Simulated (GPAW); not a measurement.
## Optical response of Al

Aim: the dielectric function of Al, and the optical constants that follow from it.

Calculated with GPAW 26.7.0; DFT, LDA, plane-wave PAW (GPAW data sets), scalar-relativistic, RPA, optical limit.

## (1) Set-up

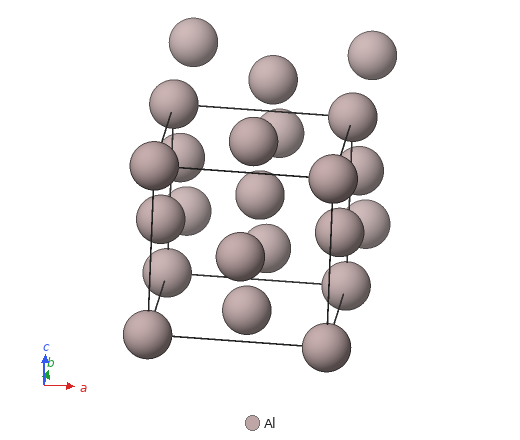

Start, viewed slightly off an axis; aluminium light grey. 1×2×1 cells are drawn. This picture shows the conventional cell, with its axes. Some periodic images of atoms are drawn too.

## (2) Ground state

The self-consistent density comes first; it also tells whether there is a gap, which decides the occupations and the need for a Drude term.

This step: DFT, LDA, plane-wave PAW (GPAW data sets), scalar-relativistic, ground state (GPAW 26.7.0).

File gs.py:

```python
from ase import Atoms
from ase.dft.bandgap import bandgap
from gpaw import GPAW, PW, FermiDirac

atoms = Atoms(['Al'],
              cell=[[0.000000000000, 2.024805000000, 2.024805000000],
                    [2.024805000000, 0.000000000000, 2.024805000000],
                    [2.024805000000, 2.024805000000, 0.000000000000]],
              scaled_positions=[[0.000000000000, 0.000000000000, 0.000000000000]],
              pbc=[True, True, True])
atoms.calc = GPAW(mode=PW(500), xc='LDA', kpts={'size': (9, 9, 9), 'gamma': True},
                  occupations=FermiDirac(0.05), maxiter=150, txt='gs.txt')
print('energy (eV)', atoms.get_potential_energy())
print('Fermi level (eV)', atoms.calc.get_fermi_level())
print('valence electrons', atoms.calc.get_number_of_electrons())
print('gap (eV)', bandgap(atoms.calc, output=None)[0])
print('direct gap (eV)', bandgap(atoms.calc, direct=True, output=None)[0])
atoms.calc.write('gs.gpw')
```

On the command line:

```bash
OMP_NUM_THREADS=1 python gs.py
```

Numbers of over 12 decimals in the logs are rounded to 6 here.

The log of the run:

```text
__  _  _
 | _ |_)|_||  |
 |__||  | ||/\| - 26.7.0

Versions:
  Python: 3.12.14
  ASE:    3.29.0
  Numpy:  2.5.5
  Scipy:  1.18.1
  Libxc:  7.0.0

Input parameters:
  mode=PW(ecut=500.0),
  kpts=MonkhorstPack(size=(9, 9, 9), gamma=True),
  maxiter=150,
  occupations=Occupations(name='fermi-dirac', width=0.05, fixmagmom=False),
  xc=XC(name='LDA')

Diagonalizing LCAO Hamiltonian
Converting LCAO to pw mode

       Al

Atoms  # Å, Bohr magnetons
|   | symbol |        x |        y |        z |    initial magnetic moments |
| 0 |     Al | 0.000000 | 0.000000 | 0.000000 | ( 0.0000,  0.0000,  0.0000) |

Unit cell  # Å
| periodic |        x |        y |        z |  lengths |    angles |
|      yes | 0.000000 | 2.024805 | 2.024805 | 2.863507 | 60.000000 |
|      yes | 2.024805 | 0.000000 | 2.024805 | 2.863507 | 60.000000 |
|      yes | 2.024805 | 2.024805 | 0.000000 | 2.863507 | 60.000000 |

Number of symmetries: 48
Symmetry operations  # r_c * U_cc + t_c -> r_c
|    | kind |            matrix            |
|  0 |  σ   |  1, 0, 0,  1, 0,-1,  1,-1, 0 |
|  1 |  C2  |  1, 0, 0,  1,-1, 0,  1, 0,-1 |
|  2 |  E   |  1, 0, 0,  0, 1, 0,  0, 0, 1 |
|  3 |  σ   |  1, 0, 0,  0, 0, 1,  0, 1, 0 |
|  4 |  C4  |  1, 0,-1,  1, 0, 0,  1,-1, 0 |
|  5 |  S6  |  1, 0,-1,  1,-1, 0,  1, 0, 0 |
|  6 |  σ   |  1, 0,-1,  0, 1,-1,  0, 0,-1 |
|  7 |  C3  |  1, 0,-1,  0, 0,-1,  0, 1,-1 |
|  8 |  S6  |  1,-1, 0,  1, 0, 0,  1, 0,-1 |
|  9 |  C4  |  1,-1, 0,  1, 0,-1,  1, 0, 0 |
| 10 |  C3  |  1,-1, 0,  0,-1, 1,  0,-1, 0 |
| 11 |  σ   |  1,-1, 0,  0,-1, 0,  0,-1, 1 |
| 12 |  σ   |  0, 1, 0,  1, 0, 0,  0, 0, 1 |
| 13 |  C4  |  0, 1, 0,  0, 1,-1, -1, 1, 0 |
| 14 |  C3  |  0, 1, 0,  0, 0, 1,  1, 0, 0 |
| 15 |  S6  |  0, 1, 0, -1, 1, 0,  0, 1,-1 |
| 16 |  C2  |  0, 1,-1,  1, 0,-1,  0, 0,-1 |
| 17 |  σ   |  0, 1,-1,  0, 1, 0, -1, 1, 0 |
| 18 |  S4  |  0, 1,-1,  0, 0,-1,  1, 0,-1 |
| 19 |  C4  |  0, 1,-1, -1, 1, 0,  0, 1, 0 |
| 20 |  C3  |  0, 0, 1,  1, 0, 0,  0, 1, 0 |
| 21 |  σ   |  0, 0, 1,  0, 1, 0,  1, 0, 0 |
| 22 |  S6  |  0, 0, 1,  0,-1, 1, -1, 0, 1 |
| 23 |  C4  |  0, 0, 1, -1, 0, 1,  0,-1, 1 |
| 24 |  S4  |  0, 0,-1,  1, 0,-1,  0, 1,-1 |
| 25 |  C3  |  0, 0,-1,  0, 1,-1,  1, 0,-1 |
| 26 |  C2  |  0, 0,-1,  0,-1, 0, -1, 0, 0 |
| 27 |  S6  |  0, 0,-1, -1, 0, 0,  0,-1, 0 |
| 28 |  S4  |  0,-1, 1,  1,-1, 0,  0,-1, 0 |
| 29 |  C4  |  0,-1, 1,  0, 0, 1, -1, 0, 1 |
| 30 |  C2  |  0,-1, 1,  0,-1, 0,  1,-1, 0 |
| 31 |  σ   |  0,-1, 1, -1, 0, 1,  0, 0, 1 |
| 32 |  C3  |  0,-1, 0,  1,-1, 0,  0,-1, 1 |
| 33 |  S6  |  0,-1, 0,  0, 0,-1, -1, 0, 0 |
| 34 |  S4  |  0,-1, 0,  0,-1, 1,  1,-1, 0 |
| 35 |  C2  |  0,-1, 0, -1, 0, 0,  0, 0,-1 |
| 36 |  C2  | -1, 1, 0,  0, 1, 0,  0, 1,-1 |
| 37 |  S6  | -1, 1, 0,  0, 1,-1,  0, 1, 0 |
| 38 |  S4  | -1, 1, 0, -1, 0, 1, -1, 0, 0 |
| 39 |  C3  | -1, 1, 0, -1, 0, 0, -1, 0, 1 |
| 40 |  S6  | -1, 0, 1,  0, 0, 1,  0,-1, 1 |
| 41 |  C2  | -1, 0, 1,  0,-1, 1,  0, 0, 1 |
| 42 |  C3  | -1, 0, 1, -1, 1, 0, -1, 0, 0 |
| 43 |  S4  | -1, 0, 1, -1, 0, 0, -1, 1, 0 |
| 44 |  C2  | -1, 0, 0,  0, 0,-1,  0,-1, 0 |
| 45 |  i   | -1, 0, 0,  0,-1, 0,  0, 0,-1 |
| 46 |  σ   | -1, 0, 0, -1, 1, 0, -1, 0, 1 |
| 47 |  C2  | -1, 0, 0, -1, 0, 1, -1, 1, 0 |

BZ-sampling:
  Number of BZ points: 729
  Number of IBZ points: 35

  Monkhorst-Pack size: [9, 9, 9]
  Monkhorst-Pack shift: [0, 0, 0]

K-points  # in reciprocal-cell coordinates
|     |                                coordinates |     weight |
|   0 | (  0.00000000,   0.00000000,   0.00000000) | 0.00137174 |
|   1 | (  0.11111111,   0.11111111,   0.00000000) | 0.00823045 |
|   2 | (  0.11111111,   0.11111111,   0.11111111) | 0.01097394 |
|   3 | (  0.22222222,   0.11111111,   0.11111111) | 0.01646091 |
|   4 | (  0.22222222,   0.22222222,   0.00000000) | 0.00823045 |
|   5 | (  0.22222222,   0.22222222,   0.11111111) | 0.03292181 |
|   6 | (  0.22222222,   0.22222222,   0.22222222) | 0.01097394 |
|   7 | (  0.33333333,   0.22222222,   0.11111111) | 0.03292181 |
|   8 | (  0.33333333,   0.22222222,   0.22222222) | 0.03292181 |
|   9 | (  0.33333333,   0.33333333,  -0.33333333) | 0.01646091 |
| ... |                                            |            |
|  34 | (  0.44444444,   0.44444444,   0.44444444) | 0.01097394 |

Plane wave coefficients: 436
Cutoff: 500.0 eV

Spin-components: 1 (collinear spins)
Bands:           4
Projectors:      5
Spin-degeneracy: 2
Datatype:        complex128

Parallelization:
  kpt:    1
  domain: 1
  band:   1

Density:
  Valence electrons: 3.0
  Components: 1
  Grid points: [15 15 15]
  Charge: 0.0  # |e|

Potential:
  Grid points: [15 15 15]

species:
  Al:
    name:    Aluminium
    id:
    Z:       13.0
    valence: 3
    core:    10
    charge:  0.0  # [|e|]
    compensation charges:
      type: gauss
      rc: 0.34  # [Å]
      lmax: 2
    cutoffs:
      filter: 1.91  # [Å]
      core: 2.36  # [Å]
    projectors
    | kind |    occ | energy [eV] | rcut [Å] |
    |   3s |  2.000 |      -7.830 |    1.085 |
    |   3p |  1.000 |      -2.783 |    1.085 |
    |    s |        |      19.382 |    1.085 |
    |    p |        |      24.428 |    1.085 |
    |    d |        |       0.000 |    1.085 |

    Using partial waves for Al as LCAO basis

Reference energy: -6578.421307  # eV

eigensolver:
  PPCG
  Converge bands: occupied
  niter=2

density mixing:
  MSR1-Mixer
  Pratt-step length: 0.05
  Maximum mixing coefficient: 0.75
  Old densities: 10
  SVD Regularization: 0.005
  Good broyden scale: 1.0
  Trust region scale: 1.0
  Backstep threshold: 4.0
  History deletion threshold: 6.0
  Fourier metric: weight=20.0, sigma=0.015

occupation numbers:
  Fermi-Dirac:
    width: 0.0500  # eV

poisson solver:
  ecut: 4000.0  # eV

xc functional:
  name: None

convergence criteria:
- Maximum [total energy] change in last 3 cyles: 0.0005 eV / valence electron
- Maximum integral of absolute [dens]ity change: 0.0001 electrons / valence electron
- Maximum integral of absolute [eigenst]ate change: 4e-08 eV^2 / valence electron
maximum number of iterations: 150

SCF iterations
|iter     |      energy | eigst |  dens |
|iter:   1||   -4.145551 | -0.22 |       |
|iter:   2||   -4.145337 | -3.23 | -0.99 |
|iter:   3||   -4.140792 | -3.51 | -1.01 |
|iter:   4||   -4.140591 | -4.22 | -1.58 |
|iter:   5||   -4.140590c| -6.06 | -2.94 |
|iter:   6||   -4.140590c| -6.63 | -3.36 |
|iter:   7||   -4.140590c| -8.16c| -4.77c|

Converged in 7 steps
SCF loop duration: 1.073 s (0.153 s/step)
Energy contributions relative to reference atoms: (reference = -6578.421307)

Energy contributions:
  Kinetic:           3.945633
  Coulomb:          -2.042974
  Zero:             -0.005074
  External:          0.000000
  Xc:               -6.035712
  Entropy:          -0.004925
  Spinorbit:         0.000000
  ----------------------------
  Free energy:      -4.143052
  Extrapolated:     -4.140590

dipole moment: (-6.991339, -6.991339, -6.991339)  # |e|*Ang

Fermi level: 6.875
Eigenvalues  # (at kpt = [0.000, 0.000, 0.000])
| band index |      eig [eV] | occ [0-2] |
|          0 |        -4.164 |     2.000 |
|          1 |        20.725 |     0.000 |
|          2 |        20.725 |     0.000 |
|          3 |        20.725 |     0.000 |

No gap
No difference between direct/indirect transitions

--- standard output ---
energy (eV) -4.140590
Fermi level (eV) 6.874514
valence electrons 3.0
gap (eV) 0.0
direct gap (eV) 0.0
```

Run time: 2.5 s. Hardware: 1 thread of Arm Neoverse V1, shared host; peak memory 0.11 GiB.

Numbers from this step:

| Quantity | Value |
| --- | --- |
| energy | -4.141 eV |
| Fermi energy | 6.875 eV |
| electrons | 3 |

There are states at the Fermi level within the smearing, so the occupations stay smeared and the carriers get a Drude term.

## (3) Bands for the response

At the fixed density, many empty bands are solved on the mesh of the response, since the spectrum sums over them.

This step: DFT, LDA, plane-wave PAW (GPAW data sets), scalar-relativistic, bands at fixed density (GPAW 26.7.0).

File nscf.py:

```python
from ase.dft.bandgap import bandgap
from gpaw import GPAW, FermiDirac

calc = GPAW('gs.gpw').fixed_density(kpts={'size': (15, 15, 15), 'gamma': True}, nbands=19, convergence={'bands': 13},
                                    occupations=FermiDirac(0.05), txt='nscf.txt')
print('gap (eV)', bandgap(calc, output=None)[0])
print('direct gap (eV)', bandgap(calc, direct=True, output=None)[0])
print('top band over the Fermi level (eV)', min(calc.get_eigenvalues(kpt=k)[12] for k in range(len(calc.get_ibz_k_points()))) - calc.get_fermi_level())
calc.write('full.gpw', mode='all')
```

On the command line:

```bash
OMP_NUM_THREADS=1 python nscf.py
```

The log of the run:

```text
Diagonalizing LCAO Hamiltonian
Converting LCAO to pw mode
convergence criteria:
- Maximum integral of absolute [eigenst]ate change: 4e-08 eV^2 / valence electron
maximum number of iterations: 150

SCF iterations
|iter     |      energy | eigst |  dens |
|iter:   1||             | +3.61 |       |
|iter:   2||             | +1.71 |       |
|iter:   3||             | -0.94 |       |
|iter:   4||             | -2.83 |       |
|iter:   5||             | -5.01 |       |
|iter:   6||             | -6.69 |       |
|iter:   7||             | -7.60c|       |
SCF steps: 7
  __  _  _
 | _ |_)|_||  |
 |__||  | ||/\| - 26.7.0

Versions:
  Python: 3.12.14
  ASE:    3.29.0
  Numpy:  2.5.5
  Scipy:  1.18.1
  Libxc:  7.0.0

Input parameters:
  mode=PW(ecut=500.0),
  convergence={'bands': 13},
  gpts=array([15, 15, 15]),
  kpts=MonkhorstPack(size=(15, 15, 15), gamma=True),
  maxiter=150,
  nbands=19,
  occupations=Occupations(name='fermi-dirac', width=0.05, fixmagmom=False),
  parallel={},
  xc=XC(name='LDA')

--- standard output ---
gap (eV) 0.0
direct gap (eV) 0.0
top band over the Fermi level (eV) 24.800044
```

Elapsed: 12 s, on 1 thread; peak memory 0.14 GiB.

## (4) Dielectric function, RPA

Transitions between filled and empty bands, summed over the zone, give the optical response, so mesh, band count and broadening shape it.

The induced potential is part of this response.

This step: DFT, LDA, plane-wave PAW (GPAW data sets), scalar-relativistic, RPA, optical limit (GPAW 26.7.0).

File df.py:

```python
from gpaw.response.df import DielectricFunction

df = DielectricFunction('full.gpw', frequencies={'type': 'nonlinear', 'domega0': 0.03, 'omega2': 8},
                        ecut=50,
                        eta=0.15,
                        nbands=13,
                        rate=0.05,
                        txt='df.txt')
for direction in ['x']:
    df.get_dielectric_function(xc='RPA', direction=direction, filename=f'df_{direction}.csv')
```

On the command line:

```bash
OMP_NUM_THREADS=1 python df.py
```

The log of the run:

```text
Using integrator: PointIntegrator
NonLinearFrequencyDescriptor(from 0.000 to 49.845 eV, 465 points)
Nonperiodic BCs:  [False False False]
Using integrator: PointIntegrator
NonLinearFrequencyDescriptor(from 0.000 to 49.845 eV, 465 points)
Nonperiodic BCs:  [False False False]
Using integrator: PointIntegrator

Calculating chi0 body with:
    Ground state adapter containing:
    Number of spins: 1
    Number of kpoints: 3375
    Number of irreducible kpoints: 120
    Number of completely occupied states: 1
    Number of partially occupied states: 3

    Linear response parametrization:
    q_c: [0.0, 0.0, 0.0]
    Number of frequency points: 465
    Planewave cutoff: 50.0
    Number of bands: 13
    Number of planewaves: 15
    Broadening (eta): 0.15

Integrating chi0 body.

Symmetries of q_c:
    Direct symmetries (Uq -> q): 48
    Indirect symmetries (TUq -> q): 0
In total 48 allowed symmetries.

120 groups of equivalent kpoints. 96.444444% reduction.

Integral kind: spectral function

Calculating chi0 optical extensions with:
    Ground state adapter containing:
    Number of spins: 1
    Number of kpoints: 3375
    Number of irreducible kpoints: 120
    Number of completely occupied states: 1
    Number of partially occupied states: 3

    Linear response parametrization:
    Number of frequency points: 465
    Planewave cutoff: 50.0
    Number of bands: 13
    Number of planewaves: 15
    Broadening (eta): 0.15
Integrating chi0 head and wings.

Symmetries of q_c:
    Direct symmetries (Uq -> q): 48
    Indirect symmetries (TUq -> q): 0
In total 48 allowed symmetries.

120 groups of equivalent kpoints. 96.444444% reduction.

Integral kind: spectral function wings

Calculating drude chi0 with:
    Number of frequency points:465
    Plasma frequency decay rate: 0.05 eV

    Ground state adapter containing:
    Number of spins: 1
    Number of kpoints: 3375
    Number of irreducible kpoints: 120
    Number of completely occupied states: 1
    Number of partially occupied states: 3

Symmetries of q_c:
    Direct symmetries (Uq -> q): 48
    Indirect symmetries (TUq -> q): 0
In total 48 allowed symmetries.

120 groups of equivalent kpoints. 96.444444% reduction.

Integral kind: intraband
Plasma frequency:
[[6.63+0.j 0.  +0.j 0.  -0.j]
 [0.  +0.j 6.63+0.j 0.  -0.j]
 [0.  -0.j 0.  -0.j 6.63+0.j]]
```

Elapsed: 3.6 s, on 1 thread; peak memory 0.16 GiB.

Numbers from this step:

```
centre of weight of the strongest loss peak in the window : 11.34 eV
```

Some rows of df_x.csv (energy; Re and Im without local fields; Re and Im with them):

```text
0.000000, 17718.386092, 0.000000, 17715.372470, 0.000000
0.460735, -178.502912, 219.506508, -174.938906, 218.193892
0.943989, -48.979339, 30.021507, -49.869571, 29.860700
1.451455, -47.900534, 64.398885, -45.536678, 64.381261
1.984998, -25.309237, 8.031701, -25.280896, 7.890788
2.546682, -8.242726, 14.716186, -7.589952, 12.982164
3.138794, -14.301836, 3.298835, -14.326328, 3.451064
3.763875, -8.045433, 1.085343, -8.031434, 1.088731
4.424758, -4.192137, 1.118474, -4.254274, 0.992425
5.124608, -4.762008, 0.800556, -4.834462, 0.918537
5.866977, -2.797774, 0.265139, -2.795599, 0.266845
6.655862, -1.547924, 0.498537, -1.542509, 0.422595
7.495775, -1.448584, 0.184618, -1.454235, 0.201535
8.391833, -0.825650, 0.118043, -0.821146, 0.118112
9.349861, -0.576017, 0.149417, -0.574854, 0.185386
10.376517, -0.203525, 0.067642, -0.200763, 0.069310
11.479449, -0.015271, 0.109215, 0.006873, 0.130834
12.667487, 0.191673, 0.036941, 0.193250, 0.038708
13.950874, 0.321545, 0.032961, 0.320366, 0.038741
```

The Im ε, E ∥ x has structure finer than the step of the table below, so its rows give means over 1 eV, whole bins alone (the curve runs from 0.305 to 14.0 eV). Peaks (eV: height): 1.4: 70.9.

Sum at mesh points, not converged in k. The Im ε, E ∥ x by photon energy; means over each step:

```csv
photon energy (eV),"Im ε, E ∥ x"
1,57.3
2,13.1
3,7.69
4,1.02
5,1.58
6,0.284
7,0.493
8,0.133
9,0.176
10,0.0814
11,0.0793
12,0.0608
13,0.0396
```

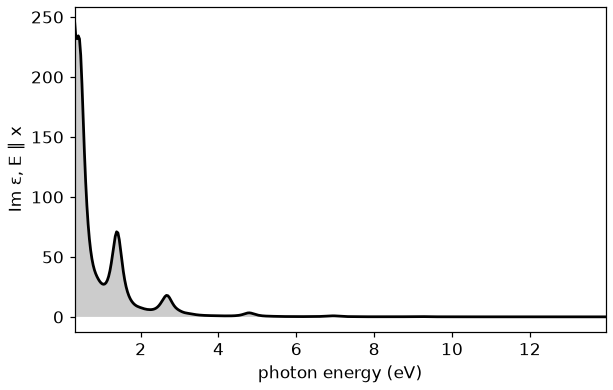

Im ε, E ∥ x, plotted against photon energy.

Values under 1 per cm are given as 1; sum at mesh points, not converged in k. Absorption coefficient, E ∥ x against photon energy:

```csv
photon energy (eV),"absorption coefficient, E ∥ x (1/cm)"
1.01,6.7e5
1.99,1.0e6
3.02,1.3e6
3.98,1.0e6
4.98,1.2e6
6.02,9.7e5
6.99,9.7e5
8.03,8.2e5
9.02,6.7e5
10.03,5.6e5
11.03,2.4e5
12.02,89821
13.00,39601
```

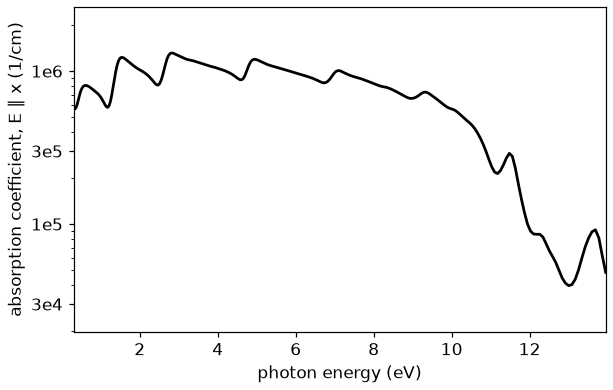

Absorption coefficient, E ∥ x against photon energy.

The loss function −Im 1/ε at q → 0, E ∥ x has structure finer than the step of the table below, so its rows give means over 1 eV, whole bins alone (the curve runs from 0.305 to 14.0 eV). Peaks (eV: height): 11.0: 13.8, 11.7: 12.8.

Sum at mesh points, not converged in k. The loss function −Im 1/ε at q → 0, E ∥ x by energy loss; means over each step:

```csv
energy loss (eV),"loss function −Im 1/ε at q → 0, E ∥ x"
1,0.0113
2,0.0185
3,0.0242
4,0.0261
5,0.0699
6,0.0453
7,0.162
8,0.122
9,0.500
10,0.922
11,7.77
12,5.93
13,0.678
```

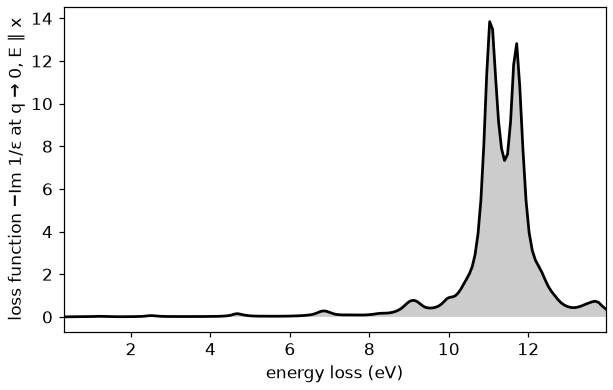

Loss function −Im 1/ε at q → 0, E ∥ x against energy loss.

The Im ε, E ∥ x has structure finer than the step of the table below, so its rows give means over 1 eV, whole bins alone (the curve runs from 0.305 to 14.0 eV). Peaks (eV: height): without local fields 1.4: 73.1; with local fields 1.4: 70.9.

Sum at mesh points, not converged in k. Im ε, E ∥ x against photon energy; means over each step:

```csv
photon energy (eV),without local fields,with local fields
1,57.9,57.3
2,13.3,13.1
3,7.60,7.69
4,1.05,1.02
5,1.54,1.58
6,0.286,0.284
7,0.477,0.493
8,0.128,0.133
9,0.172,0.176
10,0.0770,0.0814
11,0.0811,0.0793
12,0.0539,0.0608
13,0.0410,0.0396
```

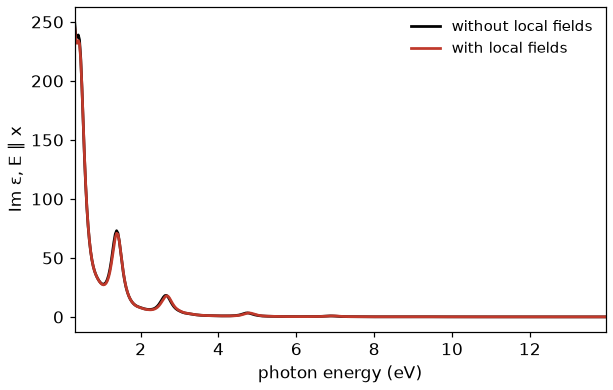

Im ε, E ∥ x, plotted against photon energy.

The reflectivity at normal incidence, E ∥ x has structure finer than the step of the table below, so its rows give means over 1 eV, whole bins alone (the curve runs from 0.305 to 14.0 eV). Peaks (eV: height): 1.8: 90.4, 3.6: 92.1, 5.8: 92.1, 7.9: 90.2, 9.7: 83.5.

Sum at mesh points, not converged in k. Table of reflectivity at normal incidence, E ∥ x by photon energy; means over each step:

```csv
photon energy (eV),"reflectivity at normal incidence, E ∥ x (%)"
1,82.7
2,85.0
3,82.2
4,89.8
5,78.1
6,90.5
7,76.3
8,88.3
9,75.0
10,80.1
11,56.1
12,29.3
13,11.6
```

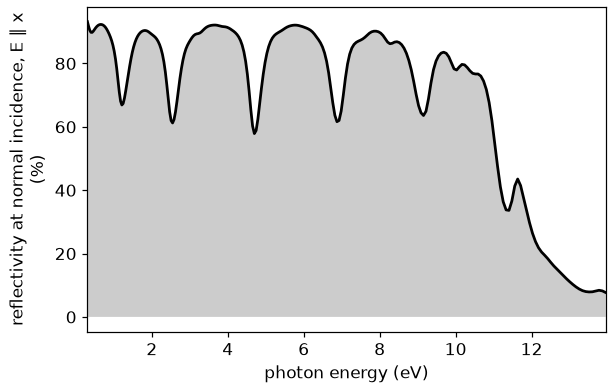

Reflectivity at normal incidence, E ∥ x, plotted against photon energy.

From ε follow the optical constants at some laser and lamp lines:

```csv
wavelength (nm),n,k,R (%),1/α
1550,2.18,9.339,91.0,13 nm
1064,3.31,4.921,69.1,17 nm
633,0.79,5.203,89.6,9.7 nm
532,0.87,3.674,79.5,12 nm
450,1.66,4.587,76.5,7.8 nm
405,0.54,3.995,88.2,8.1 nm
193,0.10,1.381,86.8,11 nm
```

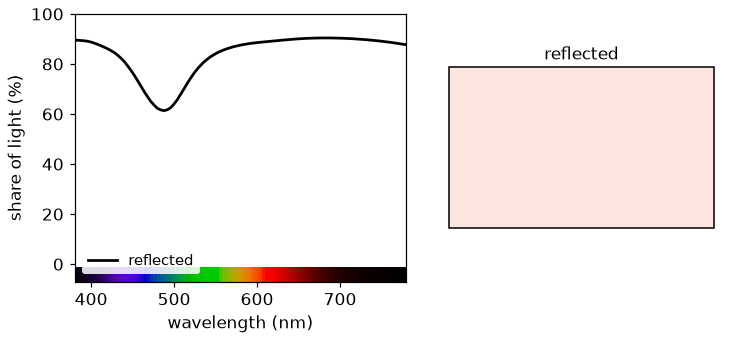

Light reflected across the visible range, with the colour that it makes of daylight (sRGB).

A polished face would reflect 82 % of daylight and look faintly red (CIE x = 0.332, y = 0.336 under D65).

## (5) What came out

| Quantity | Value |
| --- | --- |
| centre of weight of the strongest loss peak in the window, first axis | 11.3 eV |

**Reading.** At this level (LDA, RPA) Al is a metal. The mesh is too coarse to trust the carriers' weight, the reflectivity or the colour to better than tens of per cent. A polished face would reflect 82 % of daylight and look faintly red (CIE x = 0.332, y = 0.336 under D65). The carriers' damping of 0.05 eV is typed, not computed; it shapes the response at the lowest energies. GPAW's carrier term has the form −ωp²/(ω + i·rate)², which damps like twice the rate and fails at low energy, so the curves leave the lowest energies out. The sum runs over mesh points 0.18 Å⁻¹ apart with no interpolation, so peaks are partly noise of the mesh, and the Drude plasma energy, a sum over the Fermi surface, isn't converged.

[Machine, clock and banner lines and Python warnings are left out of the logs.]

[Logs are printed without paths, hosts, clocks, repeated set-up lines and the standing remarks that a program may print on its own settings, such as how far it seeks lower states.]

[Hosts, paths, dates, database ids (printed as entryN), source tags and the programs' standing remarks are cut or masked in the printed files.]
